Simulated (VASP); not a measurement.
# Lattice vibrations of HfB2, part 2 of 3

How does the lattice of HfB2 vibrate? The start is a cell from a database of measured crystal structures.

VASP 6.6.1; LDA; plane waves and PAW (Hf, B).

So far. Step 2 (Relax the host): The run ended after 5 ionic steps, 0.032 eV below its first step, once forces and stress met EDIFFG = -0.02. Step 3 (Tight relaxation): The run ended after 4 ionic steps, 0.000 eV below its first step, once forces and stress met EDIFFG = -0.002.

### Step 4. Force constants in the supercell

System of this step: HfB2. The cell holds 54 atoms: 18 Hf and 36 B. Cell: a = 9.311 Å, b = 9.311 Å, c = 6.873 Å, α = 90.0°, β = 90.0°, γ = 120.0°. It derives from HfB2.

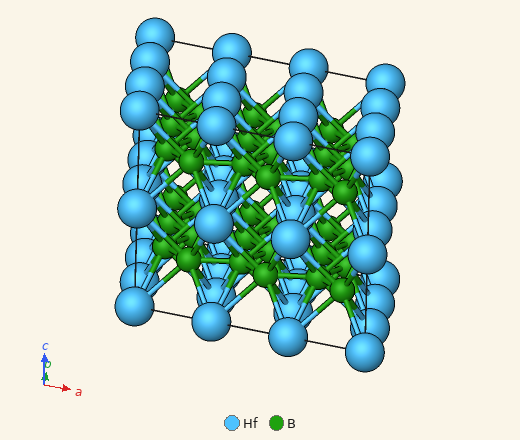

The cell of this step (hafnium blue, boron green). Some periodic images of atoms are drawn too.

Each independent atom is moved by 0.015 Å both ways; the forces give the force constants out to half the supercell.

The input, INCAR:

```
SYSTEM = HfB2
PREC = Accurate
ENCUT = 390
EDIFF = 1E-07
NELM = 120
ISMEAR = 1
SIGMA = 0.2
LREAL = Auto
ALGO = Fast
GGA = CA
NBANDS = 128
LASPH = .TRUE.
LWAVE = .FALSE.
LCHARG = .FALSE.
KPAR = 4
IBRION = 6
NSW = 1
NFREE = 2
POTIM = 0.015
ISIF = 0
ADDGRID = .TRUE.
```

The input, POSCAR:

```
HfB2
1.0
    9.3107099643      0.0000000000      0.0000000000
   -4.6553549820      8.0633113563      0.0000000000
    0.0000000000      0.0000000000      6.8728971216
Hf B
18 36
Direct
    0.0000000000      0.0000000000      0.0000000000
    0.0000000000      0.0000000000      0.5000000000
    0.0000000000      0.3333333333      0.0000000000
    0.0000000000      0.3333333333      0.5000000000
    0.0000000000      0.6666666667      0.0000000000
    0.0000000000      0.6666666667      0.5000000000
    0.3333333333      0.0000000000      0.0000000000
    0.3333333333      0.0000000000      0.5000000000
    0.3333333333      0.3333333333      0.0000000000
    0.3333333333      0.3333333333      0.5000000000
    0.3333333333      0.6666666667      0.0000000000
    0.3333333333      0.6666666667      0.5000000000
    0.6666666667      0.0000000000      0.0000000000
    0.6666666667      0.0000000000      0.5000000000
    0.6666666667      0.3333333333      0.0000000000
    0.6666666667      0.3333333333      0.5000000000
    0.6666666667      0.6666666667      0.0000000000
    0.6666666667      0.6666666667      0.5000000000
    0.2222222222      0.1111111111      0.2500000000
    0.2222222222      0.1111111111      0.7500000000
    0.2222222222      0.4444444444      0.2500000000
    0.2222222222      0.4444444444      0.7500000000
    0.2222222222      0.7777777778      0.2500000000
    0.2222222222      0.7777777778      0.7500000000
    0.5555555556      0.1111111111      0.2500000000
    0.5555555556      0.1111111111      0.7500000000
    0.5555555556      0.4444444444      0.2500000000
    0.5555555556      0.4444444444      0.7500000000
    0.5555555556      0.7777777778      0.2500000000
    0.5555555556      0.7777777778      0.7500000000
    0.8888888889      0.1111111111      0.2500000000
    0.8888888889      0.1111111111      0.7500000000
    0.8888888889      0.4444444444      0.2500000000
    0.8888888889      0.4444444444      0.7500000000
    0.8888888889      0.7777777778      0.2500000000
    0.8888888889      0.7777777778      0.7500000000
    0.1111111111      0.2222222222      0.2500000000
    0.1111111111      0.2222222222      0.7500000000
    0.1111111111      0.5555555556      0.2500000000
    0.1111111111      0.5555555556      0.7500000000
    0.1111111111      0.8888888889      0.2500000000
    0.1111111111      0.8888888889      0.7500000000
    0.4444444444      0.2222222222      0.2500000000
    0.4444444444      0.2222222222      0.7500000000
    0.4444444444      0.5555555556      0.2500000000
    0.4444444444      0.5555555556      0.7500000000
    0.4444444444      0.8888888889      0.2500000000
    0.4444444444      0.8888888889      0.7500000000
    0.7777777778      0.2222222222      0.2500000000
    0.7777777778      0.2222222222      0.7500000000
    0.7777777778      0.5555555556      0.2500000000
    0.7777777778      0.5555555556      0.7500000000
    0.7777777778      0.8888888889      0.2500000000
    0.7777777778      0.8888888889      0.7500000000
```

The input, KPOINTS:

```
Automatic mesh
0
Gamma
4 4 5
0 0 0
```

PAW data sets: Hf and B (LDA family, release 64).

Run with:

```console
$ mpirun -np 4 vasp_std
```

The program printed:

```text
[banner, memory and clock lines left out]
running    4 mpi-ranks, on    1 nodes
 distrk:  each k-point on    1 cores,    4 groups
 distr:  one band on    1 cores,    1 groups

 POSCAR found type information on POSCAR HfB
 POSCAR found :  2 types and      54 ions
 LDA part: xc-table for (Slater(with rela. corr.)+CA(PZ))
 , standard interpolation
 POSCAR, INCAR and KPOINTS ok, starting setup
 FFT: planning ... GRIDC
 FFT: planning ... GRID_SOFT
 FFT: planning ... GRID
 WAVECAR not read
 entering main loop
       N       E                     dE             d eps       ncg     rms          rms(c)
DAV:   1     0.239818449206E+03    0.23982E+03   -0.65275E+04  3072   0.991E+02
DAV:   2    -0.528226313573E+03   -0.76804E+03   -0.73366E+03  3824   0.198E+02
DAV:   3    -0.568149139852E+03   -0.39923E+02   -0.39068E+02  3896   0.439E+01
DAV:   4    -0.568904166077E+03   -0.75503E+00   -0.74888E+00  3824   0.616E+00
DAV:   5    -0.568921399398E+03   -0.17233E-01   -0.17193E-01  3792   0.814E-01    0.931E+01
RMM:   6    -0.525521610745E+03    0.43400E+02   -0.94895E+01  3080   0.165E+01    0.522E+01
RMM:   7    -0.525254530724E+03    0.26708E+00   -0.96115E+01  3081   0.156E+01    0.711E+00
RMM:   8    -0.522819413496E+03    0.24351E+01   -0.21985E+01  3074   0.888E+00    0.617E+00
RMM:   9    -0.522660027721E+03    0.15939E+00   -0.11310E+00  3101   0.285E+00    0.983E-01
RMM:  10    -0.522676218847E+03   -0.16191E-01   -0.28339E-01  3104   0.102E+00    0.889E-01
RMM:  11    -0.522673698803E+03    0.25200E-02   -0.41831E-02  3123   0.406E-01    0.556E-01
RMM:  12    -0.522670174190E+03    0.35246E-02   -0.18519E-02  3087   0.245E-01    0.222E-01
RMM:  13    -0.522670515164E+03   -0.34097E-03   -0.45648E-03  3104   0.131E-01    0.686E-02
RMM:  14    -0.522670638060E+03   -0.12290E-03   -0.85816E-04  3201   0.531E-02    0.106E-01
RMM:  15    -0.522670572289E+03    0.65771E-04   -0.14053E-04  3131   0.234E-02    0.111E-01
RMM:  16    -0.522670499561E+03    0.72729E-04   -0.10353E-04  3074   0.182E-02    0.785E-02
RMM:  17    -0.522670486895E+03    0.12665E-04   -0.45818E-05  3101   0.114E-02    0.559E-02
RMM:  18    -0.522670485170E+03    0.17252E-05   -0.60750E-06  3185   0.469E-03    0.501E-02
RMM:  19    -0.522670478224E+03    0.69459E-05   -0.11504E-05  3083   0.585E-03    0.297E-02
RMM:  20    -0.522670475486E+03    0.27381E-05   -0.13297E-05  3086   0.596E-03    0.969E-03
RMM:  21    -0.522670475457E+03    0.29333E-07   -0.21057E-06  3134   0.269E-03    0.580E-03
RMM:  22    -0.522670475502E+03   -0.45598E-07   -0.24513E-07  2173   0.104E-03
   1 F= -.52267048E+03 E0= -.52266602E+03  d E =-.133564E-01
 Found     4 degrees of freedom:
 Finite differences POTIM= 0.01500 DOF=   4
 bond charge predicted
       N       E                     dE             d eps       ncg     rms          rms(c)
DAV:   1    -0.522668029143E+03    0.24463E-02   -0.25415E-01  6016   0.988E-01    0.114E-01
RMM:   2    -0.522668020509E+03    0.86338E-05   -0.26819E-03  5387   0.119E-01    0.506E-02
RMM:   3    -0.522668003912E+03    0.16597E-04   -0.57445E-04  5571   0.436E-02    0.235E-02
RMM:   4    -0.522667996567E+03    0.73453E-05   -0.10312E-04  5613   0.187E-02    0.591E-03
RMM:   5    -0.522667997551E+03   -0.98379E-06   -0.21847E-05  5789   0.818E-03    0.205E-03
RMM:   6    -0.522667997919E+03   -0.36807E-06   -0.40873E-06  5920   0.345E-03    0.123E-03
RMM:   7    -0.522667997962E+03   -0.43659E-07   -0.53280E-07  4355   0.123E-03
   2 F= -.52266800E+03 E0= -.52266355E+03  d E =-.133577E-01
[...]
3 F= -.52266800E+03 E0= -.52266355E+03  d E =-.133577E-01
[...]
4 F= -.52266804E+03 E0= -.52266359E+03  d E =-.133598E-01
[...]
5 F= -.52266804E+03 E0= -.52266359E+03  d E =-.133598E-01
[...]
6 F= -.52266830E+03 E0= -.52266385E+03  d E =-.133526E-01
[...]
7 F= -.52266830E+03 E0= -.52266385E+03  d E =-.133526E-01
[...]
8 F= -.52266897E+03 E0= -.52266452E+03  d E =-.133527E-01
 Finite differences progress:
  Degree of freedom:   4/  4
  Displacement:        1/  2
  Total:               7/  8
 bond charge predicted
       N       E                     dE             d eps       ncg     rms          rms(c)
DAV:   1    -0.522670192654E+03   -0.12235E-02   -0.73765E-01  3688   0.211E+00    0.369E-01
RMM:   2    -0.522669233850E+03    0.95880E-03   -0.81908E-03  3584   0.216E-01    0.119E-01
RMM:   3    -0.522668966059E+03    0.26779E-03   -0.14776E-03  3608   0.764E-02    0.435E-02
RMM:   4    -0.522668963003E+03    0.30559E-05   -0.39084E-04  3639   0.348E-02    0.150E-02
RMM:   5    -0.522668967630E+03   -0.46268E-05   -0.63636E-05  3754   0.150E-02    0.907E-03
RMM:   6    -0.522668968850E+03   -0.12207E-05   -0.15324E-05  3773   0.631E-03    0.317E-03
RMM:   7    -0.522668969092E+03   -0.24142E-06   -0.28419E-06  3659   0.276E-03    0.688E-04
RMM:   8    -0.522668969131E+03   -0.39185E-07   -0.48540E-07  2776   0.111E-03
   9 F= -.52266897E+03 E0= -.52266452E+03  d E =-.133527E-01
 Finite differences progress:
  Degree of freedom:   4/  4
  Displacement:        2/  2
  Total:               8/  8
```

Elapsed: 79 min, on 4 MPI ranks of AMD EPYC 7571, shared host; peak memory 6.5 GiB.

(Part 2 of 3 ends here.)

[Lines on the potential files, build, host, timing and source positions are cut from VASP's logs without a mark.]

[Logs are printed without paths, hosts, clocks, repeated set-up lines and the standing remarks that a program may print on its own settings, such as how far it seeks lower states.]

[Hosts, paths, dates, database ids (printed as entryN), source tags and the programs' standing remarks are cut or masked in the printed files.]

[Runs that stopped without an error message from VASP are left out.]
